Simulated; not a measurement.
# CuH4C4N2Cl2: relaxation, part 3 of 4

Aim: for CuH4C4N2Cl2, relax the crystal.

DFT PBE+D3(BJ), scalar-relativistic, plane waves, PAW. Earlier steps stand in the parts before.

## (4) Full relaxation

Input file input.yaml:

```yaml
crystal:
  lattice:
    - [5.9978410581, -3.4068427358, -0.0610099546]
    - [5.9978410581, 3.4068427358, -0.0610099546]
    - [-0.4214013234, 0.0, 3.6734156962]
  atoms:
    - { symbol: Cu, position: [0.0, 0.0, 0.0], spin: 0.6 }
    - { symbol: H, position: [0.848390902, 0.4795980253, 0.8694010129] }
    - { symbol: H, position: [0.5204019747, 0.151609098, 0.1305989871] }
    - { symbol: H, position: [0.151609098, 0.5204019747, 0.1305989871] }
    - { symbol: H, position: [0.4795980253, 0.848390902, 0.8694010129] }
    - { symbol: C, position: [0.693032456, 0.4888706827, 0.9310130024] }
    - { symbol: C, position: [0.5111293173, 0.306967544, 0.0689869976] }
    - { symbol: C, position: [0.306967544, 0.5111293173, 0.0689869976] }
    - { symbol: C, position: [0.4888706827, 0.693032456, 0.9310130024] }
    - { symbol: "N", position: [0.7033704641, 0.2966295359, 0.0] }
    - { symbol: "N", position: [0.2966295359, 0.7033704641, 0.0] }
    - { symbol: Cl, position: [0.1530106238, 0.1530106238, 0.4393379072], spin: 0.11 }
    - { symbol: Cl, position: [0.8469893762, 0.8469893762, 0.5606620928], spin: 0.11 }
basis:
  ecutwfc: 420
kpoints:
  mp_grid: { grid: [6, 6, 8] }
hamiltonian:
  xc: pbe
  dispersion: d3bj
scf:
  occupations: { method: gaussian, width: 0.02 }
output:
  forces: true
  stress: true
  eigenvalues: true
  populations: true
  write_density: true
  write_potential: true
  elf: true
  volumetric_format: npy
magnetization:
  spin_polarized: true
relax:
  adjacent_minimum: "off"
  f_tol: 0.02
  max_steps: 70
  cell: { stress_tol: 0.1 }
```

Started as:

```console
dft run input.yaml --threads 2 --pin off --max-ram 5120MiB --backend cpu --events-out ev --progress --plain --runs-dir out
```

The program printed:

```text
Warning: RAYON_NUM_THREADS=2 ignored (pool sized by the plan → 2); use --threads N
Engine: dft, x86_64-unknown-linux-gnu
Pseudopotentials: kind: paw
Pseudopotential: Cu, paw, valence charge 19, recommended cutoff 420 eV (normal), Cu.paw
Pseudopotential: H, paw, valence charge 1, recommended cutoff 420 eV (normal), H.paw
Pseudopotential: C, paw, valence charge 4, recommended cutoff 420 eV (normal), C.paw
Pseudopotential: N, paw, valence charge 5, recommended cutoff 420 eV (normal), N.paw
Pseudopotential: Cl, paw, valence charge 7, recommended cutoff 420 eV (normal), Cl.paw
Functional definition: PBE
  parameter kappa = 0.804
  parameter beta = 0.06672455060314922
  exchange = pbe_x(kappa = kappa, mu = beta*pi^2/3)
  correlation = pbe_c(beta = beta)
Crystal: 13 atoms, lattice volume = 149.948 Å³
Basis set: ecut = 420 eV, 2933 PW (Γ), exchange–correlation on 96×96×50 points (8 copies of the dense FFT grid, shifted against one another)
Bands: 45, of which v1, the nominal top of the filled ones, is band 32 counted from 1 (31 counted from 0)
Symmetry: 4 space group operations
Space group: C2/m (ITA 12), of the structure as read, at distance tolerance 5.3e-5 Å
Magnetic group: BNS 12.58 (UNI 65), of the structure as read, at distance tolerance 5.3e-5 Å
k-points: 89 of 288
Non-local potential: Cu, projectors of the file, l = 0: 3, l = 1: 2, l = 2: 3, l = 3: 1
Non-local potential: H, projectors of the file, l = 0: 2, l = 1: 1
Non-local potential: C, projectors of the file, l = 0: 2, l = 1: 2, l = 2: 1
Non-local potential: N, projectors of the file, l = 0: 2, l = 1: 2, l = 2: 1
Non-local potential: Cl, projectors of the file, l = 0: 2, l = 1: 2, l = 2: 2
PAW form: soft (Blöchl's): semilocal exchange-correlation on the pseudo side does not see the compensation charge
PAW one-centre angular grid: Cu, 590 points (default); XC on 64 Gauss nodes
PAW one-centre angular grid: H, 110 points (default); XC on 64 Gauss nodes
PAW one-centre angular grid: C, 110 points (default); XC on 64 Gauss nodes
PAW one-centre angular grid: N, 110 points (default); XC on 64 Gauss nodes
PAW one-centre angular grid: Cl, 110 points (default); XC on 64 Gauss nodes
Initial density: superposition of atomic densities (chi_scale 0.1, normalization cell, long waves kept (reshape's long-wave potential 0.18 eV rms))
Starting moments: Σ|m| = 0.82 μB on 3 of 13 sites
Initial wavefunctions: pseudopotential atomic-orbital guess
Functional: x = pbe(κ = 0.804, μ = 0.2195149727645171), c = pbe(β = 0.06672455060314922)
SCF iter   1: F=—  HF=-10629.417199 eV  |F-HF|=—  |Δ(HF+E_count)|=         —  Δρ=8.93e-2 (↑5.67e-2 ↓8.93e-2)  dr2=2.88e1  dr2_m=7.11e-1  M=0.636 μB ∫|m|=0.643 μB  β_m=0.30  ethr=3.10e-3  ⟨swp⟩=6.2  Hψ=35119  notcnv=0  defer=339
preconditioner: auto → Kerker (q_TF=auto, 2.361 Å⁻¹)  [metal: Δε(μ)=0.004 eV  Ē_g=14.736 eV  σ=0.020 eV  W_gap=0.10  n_scr=32 (ndim 8)  ℏωp=22.5 eV  f_vac=0.001  D(μ)=8.45/eV (n_scr^D=82)]
spin=Collinear: Kerker preconditioning applied to the charge; magnetization (m = ρ↑ − ρ↓) channel mixes plain (no charge-response kernel on spin).
SCF iter   2: F=—  HF=-10624.766232 eV  |F-HF|=—  |Δ(HF+E_count)|=    4.65e0  Δρ=3.65e-2 (↑3.53e-2 ↓3.65e-2)  dr2=7.65e0  dr2_m=5.92e-2  M=0.800 μB ∫|m|=0.821 μB  β_m=0.30  ethr=3.10e-3  ⟨swp⟩=3.0  Hψ=17731  notcnv=0  defer=1217
SCF iter   3: F=—  HF=-10623.148032 eV  |F-HF|=—  |Δ(HF+E_count)|=    1.62e0  Δρ=2.21e-2 (↑2.17e-2 ↓2.21e-2)  dr2=3.16e0  dr2_m=4.84e-2  M=0.912 μB ∫|m|=0.943 μB  β_m=1.00  ethr=3.10e-3  ⟨swp⟩=2.4  Hψ=13748  notcnv=0  defer=1178
SCF iter   4: F=—  HF=-10622.370910 eV  |F-HF|=—  |Δ(HF+E_count)|=   7.77e-1  Δρ=1.77e-2 (↑6.87e-3 ↓1.77e-2)  dr2=5.72e-1  dr2_m=7.83e-2  M=1.000 μB ∫|m|=1.072 μB  β_m=0.30  ethr=3.10e-3  ⟨swp⟩=2.8  Hψ=14846  notcnv=0  defer=1187
SCF iter   5: F=—  HF=-10622.417807 eV  |F-HF|=—  |Δ(HF+E_count)|=   4.69e-2  Δρ=7.57e-3 (↑4.75e-3 ↓7.57e-3)  dr2=1.52e-1  dr2_m=3.02e-2  M=1.000 μB ∫|m|=1.076 μB  β_m=0.30  ethr=9.09e-4  ⟨swp⟩=2.3  Hψ=10333  notcnv=0  defer=1176
SCF iter   6: F=—  HF=-10622.410113 eV  |F-HF|=—  |Δ(HF+E_count)|=   7.69e-3  Δρ=5.65e-3 (↑5.65e-3 ↓3.02e-3)  dr2=5.09e-2  dr2_m=1.61e-2  M=1.000 μB ∫|m|=1.079 μB  β_m=0.30  ethr=2.42e-4  ⟨swp⟩=2.5  Hψ=12330  notcnv=0  defer=1172
SCF iter   7: F=—  HF=-10622.448992 eV  |F-HF|=—  |Δ(HF+E_count)|=   3.89e-2  Δρ=4.83e-3 (↑4.83e-3 ↓1.32e-3)  dr2=3.68e-2  dr2_m=6.94e-3  M=1.000 μB ∫|m|=1.080 μB  β_m=0.30  ethr=8.08e-5  ⟨swp⟩=2.1  Hψ=11776  notcnv=0  defer=1176
Mixer restart at iter 7: flushing history
spin-set hold released at iteration 7 (site moments contracting): the magnetisation degrees of freedom join the quasi-Newton model from the next iteration; the mixer history was flushed
SCF iter   8: F=—  HF=-10622.452761 eV  |F-HF|=—  |Δ(HF+E_count)|=   3.77e-3  Δρ=3.06e-3 (↑3.06e-3 ↓1.66e-3)  dr2=9.93e-3  dr2_m=6.65e-3  M=1.000 μB ∫|m|=1.084 μB  β_m=0.60  ethr=5.84e-5  ⟨swp⟩=2.1  Hψ=9580  notcnv=0  defer=1161
SCF iter   9: F=—  HF=-10622.462578 eV  |F-HF|=—  |Δ(HF+E_count)|=   9.82e-3  Δρ=2.48e-3 (↑2.48e-3 ↓2.38e-3)  dr2=2.61e-2  dr2_m=5.68e-5  M=1.000 μB ∫|m|=1.087 μB  β_m=0.51  ethr=1.58e-5  ⟨swp⟩=2.0  Hψ=13966  notcnv=0  defer=1162
SCF iter  10: F=—  HF=-10622.458712 eV  |F-HF|=—  |Δ(HF+E_count)|=   3.87e-3  Δρ=1.06e-3 (↑2.75e-4 ↓1.06e-3)  dr2=2.28e-3  dr2_m=2.77e-4  M=1.000 μB ∫|m|=1.092 μB  β_m=0.75  ethr=1.58e-5  ⟨swp⟩=2.1  Hψ=14091  notcnv=0  defer=1160
SCF iter  11: F=—  HF=-10622.458795 eV  |F-HF|=—  |Δ(HF+E_count)|=   8.25e-5  Δρ=2.10e-4 (↑1.67e-4 ↓2.10e-4)  dr2=4.37e-4  dr2_m=1.78e-6  M=1.000 μB ∫|m|=1.092 μB  β_m=0.86  ethr=3.62e-6  ⟨swp⟩=2.0  Hψ=11405  notcnv=0  defer=1159
SCF iter  12: F=—  HF=-10622.458817 eV  |F-HF|=—  |Δ(HF+E_count)|=   2.28e-5  Δρ=2.64e-4 (↑1.44e-4 ↓2.64e-4)  dr2=3.14e-4  dr2_m=8.21e-6  M=1.000 μB ∫|m|=1.092 μB  β_m=0.88  ethr=6.93e-7  ⟨swp⟩=2.0  Hψ=10432  notcnv=0  defer=1159
SCF iter  13: F=—  HF=-10622.458800 eV  |F-HF|=—  |Δ(HF+E_count)|=   1.73e-5  Δρ=1.91e-4 (↑7.69e-5 ↓1.91e-4)  dr2=1.19e-4  dr2_m=5.34e-6  M=1.000 μB ∫|m|=1.092 μB  β_m=0.91  ethr=4.99e-7  ⟨swp⟩=2.0  Hψ=8445  notcnv=0  defer=1159
SCF iter  14: F=—  HF=-10622.458785 eV  |F-HF|=—  |Δ(HF+E_count)|=   1.51e-5  Δρ=1.84e-5 (↑9.92e-6 ↓1.84e-5)  dr2=1.39e-6  dr2_m=1.10e-7  M=1.000 μB ∫|m|=1.092 μB  β_m=0.93  ethr=1.89e-7  ⟨swp⟩=2.0  Hψ=9338  notcnv=0  defer=1159
SCF iter  15: F=—  HF=-10622.458764 eV  |F-HF|=—  |Δ(HF+E_count)|=   2.09e-5  Δρ=5.13e-6 (↑5.13e-6 ↓4.90e-6)  dr2=3.60e-7  dr2_m=1.80e-9  M=1.000 μB ∫|m|=1.092 μB  β_m=0.97  ethr=2.20e-9  ⟨swp⟩=2.0  Hψ=12372  notcnv=0  defer=1159
iter 16 did not close the SCF: its close was put off until two iterations running show no level that it waits for move by more than its bar (scf_convergence_deferred on its scf_iter line)
SCF iter  16: F=-10622.458764 eV  HF=-10622.458764 eV  |F-HF|=2.41e-8  |Δ(HF+E_count)|=   9.35e-8  Δρ=1.79e-6 (↑1.79e-6 ↓1.79e-6)  dr2=9.49e-8  dr2_m=4.99e-11  M=1.000 μB ∫|m|=1.092 μB  β_m=0.98  ethr=1.59e-10  ⟨swp⟩=17.5  Hψ=63756  notcnv=0
iter 17 did not close the SCF: its close was put off until two iterations running show no level that it waits for move by more than its bar (scf_convergence_deferred on its scf_iter line)
SCF iter  17: F=-10622.458764 eV  HF=-10622.458764 eV  |F-HF|=1.48e-8  |Δ(HF+E_count)|=   8.95e-9  Δρ=1.75e-6 (↑9.44e-7 ↓1.75e-6)  dr2=2.31e-8  dr2_m=3.80e-10  M=1.000 μB ∫|m|=1.092 μB  β_m=0.99  ethr=1.51e-10  ⟨swp⟩=6.9  Hψ=45166  notcnv=0
SCF iter  18: F=-10622.458764 eV  HF=-10622.458764 eV  |F-HF|=1.15e-10  |Δ(HF+E_count)|=   1.67e-9  Δρ=3.11e-7 (↑2.61e-7 ↓3.11e-7)  dr2=6.96e-10  dr2_m=3.24e-11  M=1.000 μB ∫|m|=1.092 μB  ethr=3.67e-11  ⟨swp⟩=6.1  Hψ=43156  notcnv=0
SCF 1 converged in 18 iterations: F = -10622.458764 eV  dr2 = 6.96e-10
relax step   1: F+E_penalty+E_count = -10622.45876421 eV  Δ(F+E_penalty+E_count) = +0.000e0 eV  max|allowed force component| = 4.035e-2 eV/Å  Δτ_max = 0.0000 Å  P = -0.163 GPa  Ω = 149.948 Å³  (18 SCF iters, dr2 threshold 1.00e-7 eV, accepted)
[... 15 lines left out ...]
relax step   2: F+E_penalty+E_count = -10622.45988425 eV  Δ(F+E_penalty+E_count) = -1.120e-3 eV  max|allowed force component| = 1.723e-2 eV/Å  Δτ_max = 0.0194 Å  P = -0.060 GPa  Ω = 149.921 Å³  energy of the carried Pulay correction = +5.418e-5 eV  (6 SCF iters, dr2 threshold 2.22e-7 eV, accepted)
[... 15 lines left out ...]
relax step   3: F+E_penalty+E_count = -10622.46103616 eV  Δ(F+E_penalty+E_count) = -1.152e-3 eV  max|allowed force component| = 2.335e-2 eV/Å  Δτ_max = 0.0240 Å  P = -0.001 GPa  Ω = 149.690 Å³  energy of the carried Pulay correction = +5.229e-4 eV  (9 SCF iters, dr2 threshold 3.87e-8 eV, accepted)
[... 14 lines left out ...]
relax step   4: F+E_penalty+E_count = -10622.46073148 eV  Δ(F+E_penalty+E_count) = +3.047e-4 eV  max|allowed force component| = 5.374e-3 eV/Å  Δτ_max = 0.0041 Å  P = +0.008 GPa  Ω = 149.881 Å³  energy of the carried Pulay correction = +1.365e-4 eV  (7 SCF iters, dr2 threshold 3.41e-8 eV, accepted)
[... 9 lines left out ...]
relax step   5: F+E_penalty+E_count = -10622.46094700 eV  Δ(F+E_penalty+E_count) = -2.155e-4 eV  max|allowed force component| = 5.444e-3 eV/Å  Δτ_max = 0.0000 Å  P = +0.010 GPa  Ω = 149.881 Å³  stress off target by 5.51e-2 GPa  SCF on the basis re-selected at this cell (its energy is not comparable with the rows above)  (5 SCF iters)
basis re-selected at this cell: Δ(F+E_penalty+E_count) = -2.155e-4 eV, ΔP = +0.002 GPa vs the last step (what re-selecting the basis moved, of the pressure what is left beyond the Pulay correction that the steps carried, after the strain that the cell walked since its last selection, with what the two solves' SCF thresholds leave and, on support functions, any second-order correction that the steps lacked; it is no measure of the basis error at this ecutwfc). This SCF's stress stands 5.51e-2 GPa from its target on what of the cell is left free (relax.cell.stress_tol is 1.00e-1 GPa) and its largest allowed force component is 5.44e-3 eV/Å (relax.f_tol is 2.00e-2 eV/Å): within both
SCF converged after 5 iterations
Magnetization: 1.0000 μB (32.0000 up, 31.0000 down)
Absolute magnetization: 1.0810 μB (∫|ρ↑−ρ↓|, with the PAW one-centre terms)
Spin contamination: 0.0013 ħ² per cell (⟨S²⟩ above its minimum at these occupations)
Per-site moments (μB) at R_I (Å): [(0.5397885648828933, 0.8316392581848979), (0.0017116497352710827, 0.4483123108793198), (0.0017116497352710756, 0.4483123108793198), (0.0017116497352710632, 0.4483123108793198), (0.0017116497352710812, 0.4483123108793198), (0.0017855350758401863, 0.4483123108793198), (0.0017855350758402015, 0.4483123108793198), (0.0017855350758401868, 0.4483123108793198), (0.0017855350758402048, 0.4483123108793198), (0.05108767228394265, 0.5536352014129678), (0.0510876722839427, 0.5536352014129678), (0.10030006143070783, 0.9460108740266076), (0.10030006143070798, 0.9460108740266084)]
Free energy (F): -10622.460947 eV
Harris-Foulkes:  -10622.460947 eV  (|F-HF|=9.67e-9)
Internal energy: -10622.460947 eV  (E = F + TS)
E sigma→0 (E₀):  -10622.460947 eV
Fermi energy:    3.941529 eV
--- Per-component energies (eV) ---
  E_band       = -785.481917
  E_kinetic    = 1296.201581
  E_local      = -9057.843042  (includes V_loc(G=0)·N_el)
  E_nonlocal   = 655.958529
  E_hartree    = 3810.348947
  E_xc         = -646.937520
  E_vxc        = -789.529879  (∫ρ·V_xc dr)
  E_paw        = -3634.600897  (= ΣΔE_a)
  E_vpaw       = -510.962211  (= ΣTr[D̂ρ^β])
  E_aug_tail   = -0.004771  (compensation charges beyond the density's cutoff)
  E_ewald      = -3043.981454
  E_disp       = -1.602319  (pairwise vdW)
  E_smearing   = -0.000000  (= −TS)
  E_closure    = 0.000000  (closes the sum)
  Σ components = -10622.460947   (vs F -10622.460947, Δ=0.00e0)
--- Forces (eV/Å), atoms counted from 1 ---
  atom   1  Cu     0.00000000     0.00000000     0.00000000
  atom   2  H      0.00389488    -0.00248847    -0.00073508
  atom   3  H     -0.00389488    -0.00248847     0.00073508
  atom   4  H     -0.00389488     0.00248847     0.00073508
  atom   5  H      0.00389488     0.00248847    -0.00073508
  atom   6  C     -0.00544416     0.00123297     0.00221620
  atom   7  C      0.00544416     0.00123297    -0.00221620
  atom   8  C      0.00544416    -0.00123297    -0.00221620
  atom   9  C     -0.00544416    -0.00123297     0.00221620
  atom  10  N     -0.00000000    -0.00254850     0.00000000
  atom  11  N      0.00000000     0.00254850    -0.00000000
  atom  12  Cl     0.00361502    -0.00000000    -0.00022330
  atom  13  Cl    -0.00361502     0.00000000     0.00022330
  max |Σ_I F_I| component: 2.71e-20 eV/Å
--- Stress (GPa, compression-positive) ---
       -0.054109      -0.000000      -0.009913
       -0.000000       0.040540       0.000000
       -0.009914       0.000000       0.043478
  P = ⅓ Tr σ = 0.0100 GPa (0.100 kbar)
--- Band table (eV; the first three rows and the last of 178) ---
  k-point 0 ↑: bands = ["-108.9813", "-66.7602", "-66.6124", "-65.6336", "-16.9849", "-15.1462", "-11.3952", "-10.5415", "-10.2241", "-8.5792", "-8.5492", "-5.3722", "-5.0058", "-3.5106", "-2.4067", "-2.3612", "-1.7681", "-1.3582", "-0.9148", "-0.8030", "-0.6299", "0.5888", "0.9640", "1.3098", "1.3580", "1.5369", "1.6253", "2.1882", "2.3527", "2.3606", "3.0181", "3.7068", "5.3274", "6.5445", "8.2625", "9.8299", "10.0127", "10.0135", "11.6276", "12.2186", "12.2277", "12.4849", "12.7071", "13.4243", "14.0600"]
[... 3 lines left out ...]
--- Relaxed structure (4 steps of the walk, 4 accepted, 1 SCFs on fresh bases) ---
  F+E_penalty+E_count = -10622.46094700 eV   max|allowed force component| = 5.444e-3 eV/Å   (the final SCF, on the basis selected at the relaxed cell)
  cell:  # Å, volume = 149.8805 Å³
    - [5.965980765189892, -3.401177952645056, -0.09293360602449072]
    - [5.965980765189892, 3.401177952645056, -0.0929336060244907]
    - [-0.43844388334078, 5.91163493717915e-18, 3.7000393331002304]
  atoms:
    - { symbol: Cu, position: [-6.466243257498084e-21, 4.549843516054857e-21, -2.727628133728284e-20] }
    - { symbol: H, position: [0.8475005786098736, 0.4782022855711211, 0.8572204759630729] }
    - { symbol: H, position: [0.5217977144288787, 0.1524994213901262, 0.14277952403692698] }
    - { symbol: H, position: [0.1524994213901262, 0.5217977144288787, 0.142779524036927] }
    - { symbol: H, position: [0.4782022855711211, 0.8475005786098736, 0.8572204759630729] }
    - { symbol: C, position: [0.6926355512883191, 0.4882331126956508, 0.9242429227997726] }
    - { symbol: C, position: [0.511766887304349, 0.30736444871168067, 0.07575707720022726] }
    - { symbol: C, position: [0.30736444871168067, 0.511766887304349, 0.07575707720022726] }
    - { symbol: C, position: [0.4882331126956508, 0.6926355512883191, 0.9242429227997726] }
    - { symbol: N, position: [0.703618099460301, 0.29638190053969904, 3.469446951953614e-18] }
    - { symbol: N, position: [0.29638190053969904, 0.703618099460301, 3.469446951953614e-18] }
    - { symbol: Cl, position: [0.153620192152446, 0.153620192152446, 0.44109157684195327] }
    - { symbol: Cl, position: [0.8463798078475537, 0.8463798078475537, 0.5589084231580466] }
--- Löwdin populations: 13 sites ---
  site symbol       q [e]    m [muB]
     0     Cu     18.0132     0.4666
     1      H      0.7707     0.0033
     2      H      0.7707     0.0033
     3      H      0.7707     0.0033
     4      H      0.7707     0.0033
     5      C      3.9861     0.0011
     6      C      3.9861     0.0011
     7      C      3.9861     0.0011
     8      C      3.9861     0.0011
     9      N      5.1559     0.1041
    10      N      5.1559     0.1041
    11     Cl      7.5499     0.1505
    12     Cl      7.5499     0.1505
  spilling = 0.008699 (of n_electrons = 63.000000)
```

Run time: 2.5 min. Hardware: 2 threads of Intel Xeon Platinum 8488C (Sapphire Rapids), shared host; peak memory 1.1 GiB.

Relaxation path:

```csv
step,E - E(step 1) (eV/cell),largest force component (eV/Å),pressure (GPa),volume (Å³)
1,0.0000,0.0404,-0.16,149.95
2,-0.0011,0.0172,-0.06,149.92
3,-0.0023,0.0233,0.00,149.69
4,-0.0020,0.0054,0.01,149.88
5,-0.0022,0.0054,0.01,149.88
```

Step 1 is the start. Step 5 repeats the geometry before it on a plane-wave basis chosen anew for that cell, so its energy need not be comparable with the rows above.

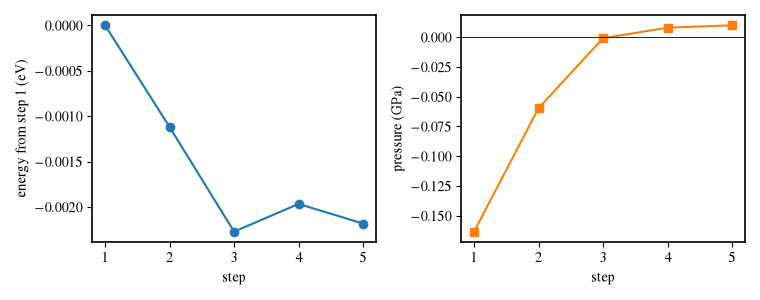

Energy and pressure along the relaxation.

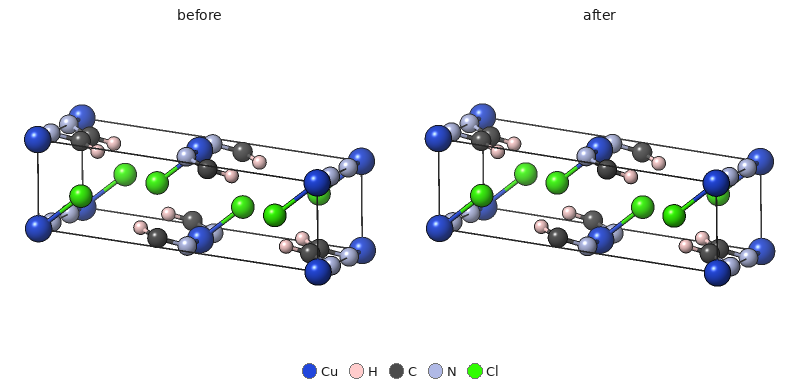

Before and after, at one scale. The change is too small to see at this scale.

Lengths and angles in the start's conventional setting:

|  | before | after | change |
| --- | --- | --- | --- |
| a (Å) | 11.996 | 11.933 | -0.5 % |
| b (Å) | 6.814 | 6.802 | -0.2 % |
| c (Å) | 3.698 | 3.726 | +0.8 % |
| β (°) | 97.13 | 97.65 | +0.5 % |
| volume (Å³/atom) | 11.53 | 11.53 | 0.0 % |
| shortest distance (Å) | 1.088 | 1.087 | -0.1 % |
| space group (0.01 Å) | C2/m | C2/m | same |

The run keeps the 4 symmetry operations of the start, so it could not have lowered the symmetry.

Site by site:

```
atom  moment in the atom's sphere (μB)  Löwdin electrons
 Cu1                              0.54             18.01
  H2                              0.00              0.77
  H3                              0.00              0.77
  H4                              0.00              0.77
  H5                              0.00              0.77
  C6                              0.00              3.99
  C7                              0.00              3.99
  C8                              0.00              3.99
  C9                              0.00              3.99
 N10                              0.05              5.16
 N11                              0.05              5.16
Cl12                              0.10              7.55
Cl13                              0.10              7.55
```

The Löwdin counts miss 0.55 of the 63 electrons, which the atomic orbitals do not span, so they are no charges.

The maps below are laid out on this run's own conventional cell (a, b, c = 11.933, 6.802, 3.726 Å).

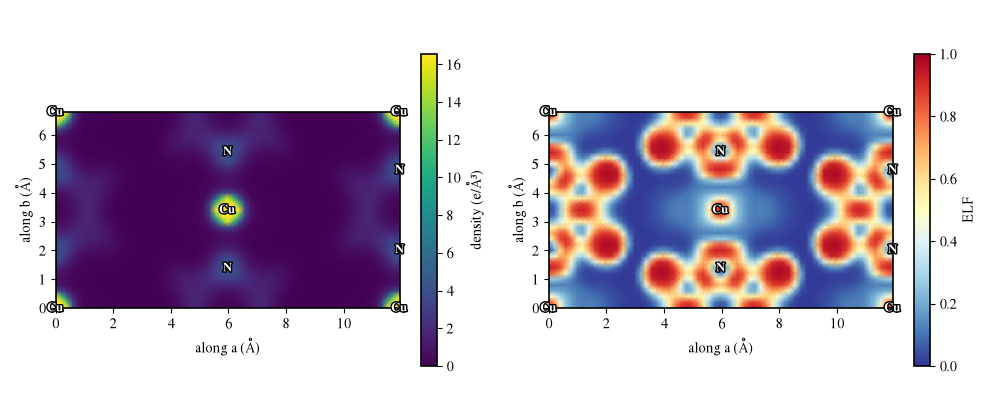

Density (left) and ELF (right) in a lattice plane of the grid's cell (edges 11.93 and 6.80 Å, at 0.000 of the third edge), which holds Cu and N. Only atoms in the plane are labelled; the density scale stops at 16.54 e/Å³. Both are smooth fields of the valence electrons: close to the nuclei they are not physical.

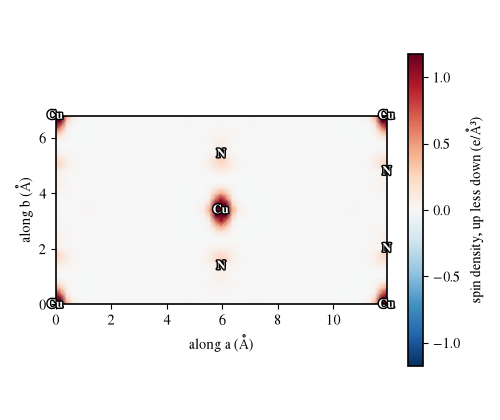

Spin density in a lattice plane of the grid's cell (edges 11.93 and 6.80 Å, at 0.000 of the third edge), which holds Cu and N.

Outside the cores ELF peaks at 1.00 at H; 0.94 on the C–C line, 0.7 Å from C; 0.93 in the shell around N, 0.6 Å from N.

[end of part 3 of 4]
